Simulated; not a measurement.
**Run report: Zn$_{18}$HO$_{18}$ (charge +1), geometry relaxation (part 1 of 3)**

System: Zn$_{18}$HO$_{18}$ (defect cell, 37 atoms in the cell, total charge +1).
Method: DFT PBE, scalar-relativistic, plane waves, PAW, no spin polarisation.

The structure derives from an entry of the Crystallography Open Database. Figures and captions count atoms from 1; the log counts them from 0 in places.

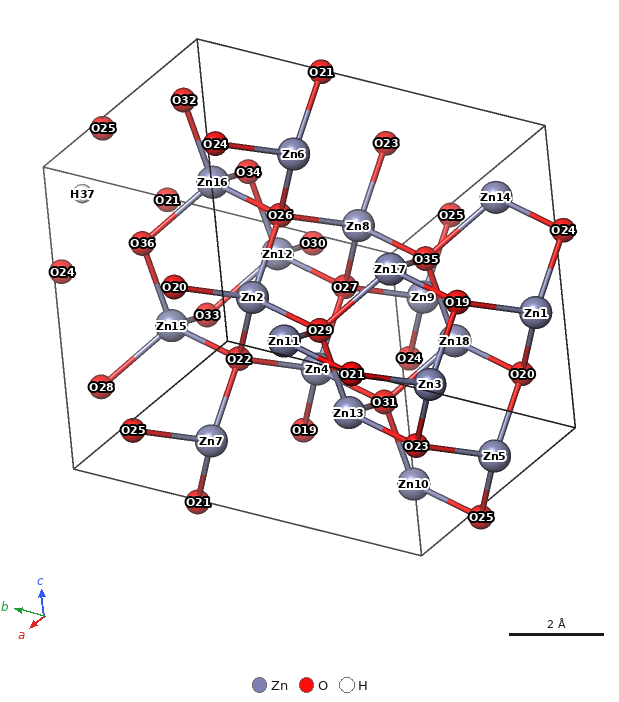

**Figure 1.** The starting structure (ball-and-stick view of the cell of the calculation, seen at an oblique angle; atoms are numbered from 1 in the order of the input).

**Input**
```yaml
crystal:
  lattice:
    - [0.0, 5.6802364152, -5.293273979]
    - [4.919229035, -2.8401182076, -5.293273979]
    - [-4.919229035, -2.8401182076, -5.293273979]
  atoms:
    - { symbol: Zn, position: [0.0555660258, 0.0555660258, 0.3888993592] }
    - { symbol: Zn, position: [0.3888993592, 0.7222326925, 0.3888993592] }
    - { symbol: Zn, position: [0.0555660258, 0.3888993592, 0.0555660258] }
    - { symbol: Zn, position: [0.7222326925, 0.3888993592, 0.3888993592] }
    - { symbol: Zn, position: [0.3888993592, 0.0555660258, 0.0555660258] }
    - { symbol: Zn, position: [0.0555660258, 0.7222326925, 0.7222326925] }
    - { symbol: Zn, position: [0.7222326925, 0.7222326925, 0.0555660258] }
    - { symbol: Zn, position: [0.3888993592, 0.3888993592, 0.7222326925] }
    - { symbol: Zn, position: [0.7222326925, 0.0555660258, 0.7222326925] }
    - { symbol: Zn, position: [0.7777882481, 0.1111215814, 0.1111215814] }
    - { symbol: Zn, position: [0.1111215814, 0.7777882481, 0.1111215814] }
    - { symbol: Zn, position: [0.7777882481, 0.4444549147, 0.7777882481] }
    - { symbol: Zn, position: [0.4444549147, 0.4444549147, 0.1111215814] }
    - { symbol: Zn, position: [0.1111215814, 0.1111215814, 0.7777882481] }
    - { symbol: Zn, position: [0.7777882481, 0.7777882481, 0.4444549147] }
    - { symbol: Zn, position: [0.4444549147, 0.7777882481, 0.7777882481] }
    - { symbol: Zn, position: [0.1111215814, 0.4444549147, 0.4444549147] }
    - { symbol: Zn, position: [0.4444549147, 0.1111215814, 0.4444549147] }
    - { symbol: O, position: [0.9847639742, 0.3180973075, 0.3180973075] }
    - { symbol: O, position: [0.3180973075, 0.9847639742, 0.3180973075] }
    - { symbol: O, position: [0.9847639742, 0.6514306408, 0.9847639742] }
    - { symbol: O, position: [0.6514306408, 0.6514306408, 0.3180973075] }
    - { symbol: O, position: [0.3180973075, 0.3180973075, 0.9847639742] }
    - { symbol: O, position: [0.9847639742, 0.9847639742, 0.6514306408] }
    - { symbol: O, position: [0.6514306408, 0.9847639742, 0.9847639742] }
    - { symbol: O, position: [0.3180973075, 0.6514306408, 0.6514306408] }
    - { symbol: O, position: [0.6514306408, 0.3180973075, 0.6514306408] }
    - { symbol: O, position: [0.9292084186, 0.9292084186, 0.2625417519] }
    - { symbol: O, position: [0.2625417519, 0.5958750853, 0.2625417519] }
    - { symbol: O, position: [0.9292084186, 0.2625417519, 0.9292084186] }
    - { symbol: O, position: [0.5958750853, 0.2625417519, 0.2625417519] }
    - { symbol: O, position: [0.2625417519, 0.9292084186, 0.9292084186] }
    - { symbol: O, position: [0.9292084186, 0.5958750853, 0.5958750853] }
    - { symbol: O, position: [0.5958750853, 0.5958750853, 0.9292084186] }
    - { symbol: O, position: [0.2625417519, 0.2625417519, 0.5958750853] }
    - { symbol: O, position: [0.5958750853, 0.9292084186, 0.5958750853] }
    - { symbol: H, position: [0.9388124123, 0.9229989474, 0.9081418427] }
total_charge: 1
basis:
  ecutwfc: 420
  xc_grid: 2
kpoints:
  mp_grid: { grid: [2, 2, 2], shift: [0.5, 0.5, 0.5] }
hamiltonian:
  xc: pbe
scf:
  occupations: { method: gaussian, width: 0.02 }
output:
  forces: true
  stress: false
  eigenvalues: true
  write_density: true
  write_potential: true
  elf: true
  volumetric_format: npy
relax:
  adjacent_minimum: "off"
  f_tol: 0.02
  max_steps: 60
```

Launch command:
```bash
dft run input.yaml --threads 4 --pin off --max-ram 10240MiB --backend cpu --events-out ev --progress --plain --runs-dir out
```

**What the program printed**
```
Engine: dft, aarch64-unknown-linux-gnu
Pseudopotentials: kind: paw
Pseudopotential: Zn, paw, valence charge 12, recommended cutoff 420 eV (normal), Zn.paw
Pseudopotential: O, paw, valence charge 6, recommended cutoff 420 eV (normal), O.paw
Pseudopotential: H, paw, valence charge 1, recommended cutoff 420 eV (normal), H.paw
Functional definition: PBE
  parameter kappa = 0.804
  parameter beta = 0.06672455060314922
  exchange = pbe_x(kappa = kappa, mu = beta*pi^2/3)
  correlation = pbe_c(beta = beta)
Crystal: 37 atoms, lattice volume = 443.720 Å³
Basis set: ecut = 420 eV, 8645 PW (Γ), exchange–correlation on 108×108×108 points (8 copies of the dense FFT grid, shifted against one another)
Bands: 199, of which v1, the nominal top of the filled ones, is band 162 counted from 1 (161 counted from 0)
Symmetry: 1 space group operations
Space group: P1 (ITA 1), of the structure as read, at distance tolerance 7.6e-5 Å
k-points: 4 of 8 (time reversal used)
Non-local potential: Zn, projectors of the file, l = 0: 2, l = 1: 2, l = 2: 3, l = 3: 1
Non-local potential: O, projectors of the file, l = 0: 2, l = 1: 2, l = 2: 1
Non-local potential: H, projectors of the file, l = 0: 2, l = 1: 1
PAW form: soft (Blöchl's): semilocal exchange-correlation on the pseudo side does not see the compensation charge
PAW one-centre angular grid: Zn, 590 points (default); XC on 64 Gauss nodes
PAW one-centre angular grid: O, 110 points (default); XC on 64 Gauss nodes
PAW one-centre angular grid: H, 110 points (default); XC on 64 Gauss nodes
Initial density: superposition of atomic densities (neutral atoms scaled as one to the charged cell's electrons: chi_scale 0, normalization atom), corrected by the library's trained network
Initial wavefunctions: pseudopotential atomic-orbital guess
Functional: x = pbe(κ = 0.804, μ = 0.2195149727645171), c = pbe(β = 0.06672455060314922)
SCF iter   1: F=—  HF=-69984.615458 eV  |F-HF|=—  |Δ(HF+E_count)|=         —  Δρ=2.20e-2  dr2=2.70e0  ethr=1.77e-3  ⟨swp⟩=5.8  Hψ=2797  notcnv=0  defer=7
preconditioner: auto → Resta (q_TF=auto, 2.589 Å⁻¹)  ε∞=7.3  [insulator: Δε(μ)=1.366 eV  Ē_g=12.595 eV  σ=0.020 eV  W_gap=1.00  n_scr=130 (ndim 8)  ℏωp=31.7 eV  f_vac=0.038  D(μ)=0.00/eV (n_scr^D=0)  ε∞_Penn≈7.3]
SCF iter   2: F=—  HF=-69983.978464 eV  |F-HF|=—  |Δ(HF+E_count)|=   6.37e-1  Δρ=7.35e-3  dr2=4.85e-1  ethr=8.33e-4  ⟨swp⟩=3.0  Hψ=1515  notcnv=0  defer=121
SCF iter   3: F=—  HF=-69983.839524 eV  |F-HF|=—  |Δ(HF+E_count)|=   1.39e-1  Δρ=4.13e-3  dr2=1.09e-1  ethr=1.50e-4  ⟨swp⟩=3.0  Hψ=1282  notcnv=0  defer=121
SCF iter   4: F=—  HF=-69983.808948 eV  |F-HF|=—  |Δ(HF+E_count)|=   3.06e-2  Δρ=2.01e-3  dr2=1.66e-2  ethr=3.36e-5  ⟨swp⟩=2.0  Hψ=1510  notcnv=0  defer=121
SCF iter   5: F=—  HF=-69983.809660 eV  |F-HF|=—  |Δ(HF+E_count)|=   7.12e-4  Δρ=1.24e-3  dr2=6.34e-3  ethr=5.11e-6  ⟨swp⟩=2.0  Hψ=1350  notcnv=0  defer=121
SCF iter   6: F=—  HF=-69983.808543 eV  |F-HF|=—  |Δ(HF+E_count)|=   1.12e-3  Δρ=3.13e-4  dr2=7.93e-4  ethr=1.96e-6  ⟨swp⟩=2.0  Hψ=1290  notcnv=0  defer=121
SCF iter   7: F=—  HF=-69983.808518 eV  |F-HF|=—  |Δ(HF+E_count)|=   2.43e-5  Δρ=2.94e-4  dr2=3.09e-4  ethr=2.45e-7  ⟨swp⟩=2.0  Hψ=1323  notcnv=0  defer=121
SCF iter   8: F=—  HF=-69983.808492 eV  |F-HF|=—  |Δ(HF+E_count)|=   2.61e-5  Δρ=1.18e-4  dr2=7.63e-5  ethr=9.54e-8  ⟨swp⟩=2.0  Hψ=1323  notcnv=0  defer=121
SCF iter   9: F=—  HF=-69983.808498 eV  |F-HF|=—  |Δ(HF+E_count)|=   5.47e-6  Δρ=9.87e-5  dr2=4.94e-5  ethr=2.35e-8  ⟨swp⟩=2.0  Hψ=1323  notcnv=0  defer=121
SCF iter  10: F=-69983.808484 eV  HF=-69983.808488 eV  |F-HF|=3.76e-6  |Δ(HF+E_count)|=   9.58e-6  Δρ=3.19e-5  dr2=4.64e-6  ethr=3.09e-9  ⟨swp⟩=14.8  Hψ=8080  notcnv=0
SCF 1 converged in 10 iterations: F = -69983.808484 eV  dr2 = 4.64e-6
  greatest PAW one-centre occupation: 0.987 electrons in one spin orbital (limit 2), on the Zn atom at site 0 (counted from 0), in its partial waves of l = 2
relax step   1: F+E_penalty+E_count = -69983.80848428 eV  Δ(F+E_penalty+E_count) = +0.000e0 eV  max|allowed force component| = 8.112e-1 eV/Å  Δτ_max = 0.0000 Å  (10 SCF iters, dr2 threshold 1.00e-5 eV, accepted)
Initial density: handed on by an earlier stage of this run
Initial wavefunctions: those handed on with the density
iter 1 solved again at ethr=6.53e-5 eV; its pass at ethr=3.10e-3 eV (dr2=2.12e-1 eV) is discarded
SCF iter   1: F=—  HF=-69984.237838 eV  |F-HF|=—  |Δ(HF+E_count)|=         —  Δρ=7.33e-3  dr2=2.09e-1  ethr=6.53e-5  ⟨swp⟩=2.0  Hψ=2688  notcnv=0  defer=121
preconditioner: auto → Resta (q_TF=auto, 2.589 Å⁻¹)  ε∞=7.6  [insulator: Δε(μ)=0.898 eV  Ē_g=12.364 eV  σ=0.020 eV  W_gap=1.00  n_scr=130 (ndim 8)  ℏωp=31.7 eV  f_vac=0.042  D(μ)=0.00/eV (n_scr^D=0)  ε∞_Penn≈7.6]
SCF iter   2: F=—  HF=-69984.193184 eV  |F-HF|=—  |Δ(HF+E_count)|=   4.47e-2  Δρ=3.53e-3  dr2=3.87e-2  ethr=6.44e-5  ⟨swp⟩=2.5  Hψ=1352  notcnv=0  defer=121
SCF iter   3: F=—  HF=-69984.184647 eV  |F-HF|=—  |Δ(HF+E_count)|=   8.54e-3  Δρ=1.60e-3  dr2=1.47e-2  ethr=1.20e-5  ⟨swp⟩=2.0  Hψ=1533  notcnv=0  defer=121
SCF iter   4: F=—  HF=-69984.182304 eV  |F-HF|=—  |Δ(HF+E_count)|=   2.34e-3  Δρ=3.91e-4  dr2=9.15e-4  ethr=4.52e-6  ⟨swp⟩=2.0  Hψ=1350  notcnv=0  defer=121
SCF iter   5: F=—  HF=-69984.182420 eV  |F-HF|=—  |Δ(HF+E_count)|=   1.16e-4  Δρ=3.94e-4  dr2=6.18e-4  ethr=2.82e-7  ⟨swp⟩=2.0  Hψ=1376  notcnv=0  defer=121
SCF iter   6: F=—  HF=-69984.182292 eV  |F-HF|=—  |Δ(HF+E_count)|=   1.28e-4  Δρ=7.69e-5  dr2=3.86e-5  ethr=1.91e-7  ⟨swp⟩=2.0  Hψ=1319  notcnv=0  defer=121
SCF iter   7: F=-69984.182284 eV  HF=-69984.182296 eV  |F-HF|=1.19e-5  |Δ(HF+E_count)|=   4.27e-6  Δρ=6.13e-5  dr2=1.75e-5  ethr=1.19e-8  ⟨swp⟩=16.5  Hψ=8268  notcnv=0
SCF 2 converged in 7 iterations: F = -69984.182284 eV  dr2 = 1.75e-5
[... from here on the iterations of each SCF are left out, up to the last one ...]
relax step   2: F+E_penalty+E_count = -69984.18228429 eV  Δ(F+E_penalty+E_count) = -3.738e-1 eV  max|allowed force component| = 1.271e0 eV/Å  Δτ_max = 0.1949 Å  (7 SCF iters, dr2 threshold 4.11e-5 eV, accepted)
preconditioner: auto → Resta (q_TF=auto, 2.589 Å⁻¹)  ε∞=7.6  [insulator: Δε(μ)=1.381 eV  Ē_g=12.365 eV  σ=0.020 eV  W_gap=1.00  n_scr=130 (ndim 8)  ℏωp=31.7 eV  f_vac=0.041  D(μ)=0.00/eV (n_scr^D=0)  ε∞_Penn≈7.6]
SCF 3 converged in 6 iterations: F = -69984.670668 eV  dr2 = 2.41e-5
relax step   3: F+E_penalty+E_count = -69984.67066764 eV  Δ(F+E_penalty+E_count) = -4.884e-1 eV  max|allowed force component| = 1.985e0 eV/Å  Δτ_max = 0.1984 Å  (6 SCF iters, dr2 threshold 1.00e-4 eV, accepted)
preconditioner: auto → Resta (q_TF=auto, 2.589 Å⁻¹)  ε∞=7.6  [insulator: Δε(μ)=1.713 eV  Ē_g=12.381 eV  σ=0.020 eV  W_gap=1.00  n_scr=130 (ndim 8)  ℏωp=31.7 eV  f_vac=0.041  D(μ)=0.00/eV (n_scr^D=0)  ε∞_Penn≈7.6]
SCF 4 converged in 6 iterations: F = -69985.249639 eV  dr2 = 1.75e-5
relax step   4: F+E_penalty+E_count = -69985.24963856 eV  Δ(F+E_penalty+E_count) = -5.790e-1 eV  max|allowed force component| = 2.605e0 eV/Å  Δτ_max = 0.1949 Å  (6 SCF iters, dr2 threshold 1.00e-4 eV, accepted)
preconditioner: auto → Resta (q_TF=auto, 2.589 Å⁻¹)  ε∞=7.5  [insulator: Δε(μ)=1.830 eV  Ē_g=12.409 eV  σ=0.020 eV  W_gap=1.00  n_scr=130 (ndim 8)  ℏωp=31.7 eV  f_vac=0.041  D(μ)=0.00/eV (n_scr^D=0)  ε∞_Penn≈7.5]
SCF 5 converged in 6 iterations: F = -69985.737138 eV  dr2 = 1.03e-5
relax step   5: F+E_penalty+E_count = -69985.73713760 eV  Δ(F+E_penalty+E_count) = -4.875e-1 eV  max|allowed force component| = 2.755e0 eV/Å  Δτ_max = 0.1018 Å  (6 SCF iters, dr2 threshold 1.00e-4 eV, accepted)
preconditioner: auto → Resta (q_TF=auto, 2.589 Å⁻¹)  ε∞=7.5  [insulator: Δε(μ)=1.909 eV  Ē_g=12.484 eV  σ=0.020 eV  W_gap=1.00  n_scr=130 (ndim 8)  ℏωp=31.7 eV  f_vac=0.042  D(μ)=0.00/eV (n_scr^D=0)  ε∞_Penn≈7.5]
SCF 6 converged in 7 iterations: F = -69986.238300 eV  dr2 = 2.08e-5
relax step   6: F+E_penalty+E_count = -69986.23829982 eV  Δ(F+E_penalty+E_count) = -5.012e-1 eV  max|allowed force component| = 3.410e0 eV/Å  Δτ_max = 0.1938 Å  (7 SCF iters, dr2 threshold 1.00e-4 eV, accepted)
preconditioner: auto → Resta (q_TF=auto, 2.589 Å⁻¹)  ε∞=7.4  [insulator: Δε(μ)=1.968 eV  Ē_g=12.512 eV  σ=0.020 eV  W_gap=1.00  n_scr=130 (ndim 8)  ℏωp=31.7 eV  f_vac=0.044  D(μ)=0.00/eV (n_scr^D=0)  ε∞_Penn≈7.4]
SCF 7 converged in 7 iterations: F = -69986.501748 eV  dr2 = 2.64e-5
relax step   7: F+E_penalty+E_count = -69986.50174754 eV  Δ(F+E_penalty+E_count) = -2.634e-1 eV  max|allowed force component| = 7.374e-1 eV/Å  Δτ_max = 0.2000 Å  (7 SCF iters, dr2 threshold 1.00e-4 eV, accepted)
preconditioner: auto → Resta (q_TF=auto, 2.589 Å⁻¹)  ε∞=7.5  [insulator: Δε(μ)=1.947 eV  Ē_g=12.487 eV  σ=0.020 eV  W_gap=1.00  n_scr=130 (ndim 8)  ℏωp=31.7 eV  f_vac=0.043  D(μ)=0.00/eV (n_scr^D=0)  ε∞_Penn≈7.5]
SCF 8 converged in 7 iterations: F = -69986.567367 eV  dr2 = 1.94e-5
relax step   8: F+E_penalty+E_count = -69986.56736685 eV  Δ(F+E_penalty+E_count) = -6.562e-2 eV  max|allowed force component| = 2.462e-1 eV/Å  Δτ_max = 0.2000 Å  (7 SCF iters, dr2 threshold 3.40e-5 eV, accepted)
preconditioner: auto → Resta (q_TF=auto, 2.589 Å⁻¹)  ε∞=7.5  [insulator: Δε(μ)=1.947 eV  Ē_g=12.485 eV  σ=0.020 eV  W_gap=1.00  n_scr=130 (ndim 8)  ℏωp=31.7 eV  f_vac=0.043  D(μ)=0.00/eV (n_scr^D=0)  ε∞_Penn≈7.5]
SCF 9 converged in 8 iterations: F = -69986.586658 eV  dr2 = 4.79e-7
relax step   9: F+E_penalty+E_count = -69986.58665818 eV  Δ(F+E_penalty+E_count) = -1.929e-2 eV  max|allowed force component| = 2.247e-1 eV/Å  Δτ_max = 0.1336 Å  (8 SCF iters, dr2 threshold 3.79e-6 eV, accepted)
preconditioner: auto → Resta (q_TF=auto, 2.589 Å⁻¹)  ε∞=7.5  [insulator: Δε(μ)=1.943 eV  Ē_g=12.482 eV  σ=0.020 eV  W_gap=1.00  n_scr=130 (ndim 8)  ℏωp=31.7 eV  f_vac=0.044  D(μ)=0.00/eV (n_scr^D=0)  ε∞_Penn≈7.5]
SCF 10 converged in 7 iterations: F = -69986.583638 eV  dr2 = 4.49e-6
relax step  10: F+E_penalty+E_count = -69986.58363789 eV  Δ(F+E_penalty+E_count) = +3.020e-3 eV  max|allowed force component| = 5.339e-1 eV/Å  Δτ_max = 0.1275 Å  (7 SCF iters, dr2 threshold 5.63e-6 eV, rejected (line search))
preconditioner: auto → Resta (q_TF=auto, 2.589 Å⁻¹)  ε∞=7.5  [insulator: Δε(μ)=1.949 eV  Ē_g=12.491 eV  σ=0.020 eV  W_gap=1.00  n_scr=130 (ndim 8)  ℏωp=31.7 eV  f_vac=0.044  D(μ)=0.00/eV (n_scr^D=0)  ε∞_Penn≈7.5]
SCF 11 converged in 9 iterations: F = -69986.599383 eV  dr2 = 3.66e-8
relax step  11: F+E_penalty+E_count = -69986.59938274 eV  Δ(F+E_penalty+E_count) = -1.272e-2 eV  max|allowed force component| = 4.543e-2 eV/Å  Δτ_max = 0.0638 Å  (9 SCF iters, accepted)
preconditioner: auto → Resta (q_TF=auto, 2.589 Å⁻¹)  ε∞=7.5  [insulator: Δε(μ)=1.951 eV  Ē_g=12.490 eV  σ=0.020 eV  W_gap=1.00  n_scr=130 (ndim 8)  ℏωp=31.7 eV  f_vac=0.046  D(μ)=0.00/eV (n_scr^D=0)  ε∞_Penn≈7.5]
SCF 12 converged in 9 iterations: F = -69986.588463 eV  dr2 = 3.71e-8
relax step  12: F+E_penalty+E_count = -69986.58846279 eV  Δ(F+E_penalty+E_count) = +1.092e-2 eV  max|allowed force component| = 1.705e-1 eV/Å  Δτ_max = 0.0917 Å  (9 SCF iters, rejected (line search))
SCF iter   1: F=—  HF=-69986.611128 eV  |F-HF|=—  |Δ(HF+E_count)|=         —  Δρ=4.24e-3  dr2=2.72e-2  ethr=8.79e-5  ⟨swp⟩=3.8  Hψ=1684  notcnv=0  defer=125
preconditioner: auto → Resta (q_TF=auto, 2.589 Å⁻¹)  ε∞=7.4  [insulator: Δε(μ)=1.952 eV  Ē_g=12.496 eV  σ=0.020 eV  W_gap=1.00  n_scr=130 (ndim 8)  ℏωp=31.7 eV  f_vac=0.045  D(μ)=0.00/eV (n_scr^D=0)  ε∞_Penn≈7.4]
SCF iter   2: F=—  HF=-69986.604101 eV  |F-HF|=—  |Δ(HF+E_count)|=   7.03e-3  Δρ=2.16e-3  dr2=7.03e-3  ethr=8.40e-6  ⟨swp⟩=2.2  Hψ=1215  notcnv=0  defer=125
SCF iter   3: F=—  HF=-69986.602777 eV  |F-HF|=—  |Δ(HF+E_count)|=   1.32e-3  Δρ=4.21e-4  dr2=5.88e-4  ethr=2.17e-6  ⟨swp⟩=3.0  Hψ=1346  notcnv=0  defer=125
SCF iter   4: F=—  HF=-69986.602707 eV  |F-HF|=—  |Δ(HF+E_count)|=   7.06e-5  Δρ=1.51e-4  dr2=9.05e-5  ethr=1.82e-7  ⟨swp⟩=3.0  Hψ=1323  notcnv=0  defer=125
SCF iter   5: F=—  HF=-69986.603170 eV  |F-HF|=—  |Δ(HF+E_count)|=   4.63e-4  Δρ=8.69e-5  dr2=2.66e-5  ethr=2.79e-8  ⟨swp⟩=2.0  Hψ=1319  notcnv=0  defer=125
SCF iter   6: F=—  HF=-69986.603166 eV  |F-HF|=—  |Δ(HF+E_count)|=   4.18e-6  Δρ=2.54e-5  dr2=3.42e-6  ethr=8.20e-9  ⟨swp⟩=3.0  Hψ=1323  notcnv=0  defer=125
SCF iter   7: F=—  HF=-69986.603167 eV  |F-HF|=—  |Δ(HF+E_count)|=   9.43e-7  Δρ=1.60e-5  dr2=1.13e-6  ethr=1.06e-9  ⟨swp⟩=2.0  Hψ=1319  notcnv=0  defer=125
SCF iter   8: F=—  HF=-69986.603167 eV  |F-HF|=—  |Δ(HF+E_count)|=   2.85e-8  Δρ=5.14e-6  dr2=1.33e-7  ethr=3.49e-10  ⟨swp⟩=2.0  Hψ=1319  notcnv=0  defer=125
SCF iter   9: F=-69986.603167 eV  HF=-69986.603167 eV  |F-HF|=2.79e-9  |Δ(HF+E_count)|=   3.42e-8  Δρ=1.99e-6  dr2=2.35e-8  ethr=3.09e-11  ⟨swp⟩=15.0  Hψ=6158  notcnv=0
SCF 13 converged in 9 iterations: F = -69986.603167 eV  dr2 = 2.35e-8
relax step  13: F+E_penalty+E_count = -69986.60316675 eV  Δ(F+E_penalty+E_count) = -3.784e-3 eV  max|allowed force component| = 1.320e-2 eV/Å  Δτ_max = 0.0458 Å  (9 SCF iters, accepted)
```

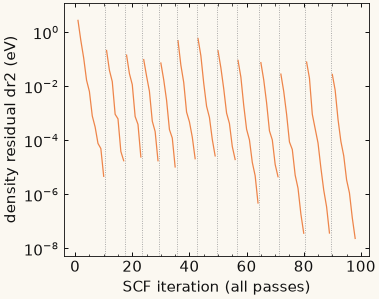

**Figure 2.** Convergence of the self-consistent field: density residual dr2 against the SCF iteration. The dotted lines part the SCF passes of the relaxation: geometry steps, rejected trials and re-solves on a re-selected basis. The 13 passes take 6 to 10 iterations each, 98 in all.

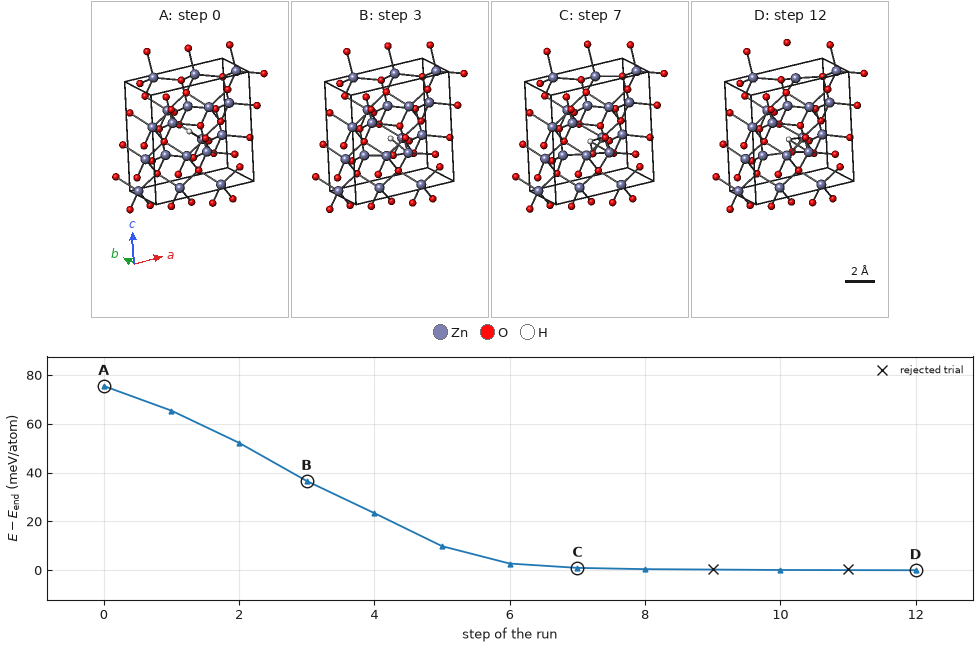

**Figure 3.** Frames of the relaxation (ball-and-stick view of the cell of the calculation (origin shifted), with bonded neighbours outside it, seen slightly off an axis) above the curves, on which the letters mark them (the first geometry is step 0 here and step 1 in the log).

A run of the PBE relaxation behind this (37 atoms in its input) needed 6.5 min of wall time on 4 threads of Intel Xeon Platinum 8259CL (Skylake/Cascade Lake), with a peak memory of 2 GiB. The host was shared, so the time is rough. The program was a development build.
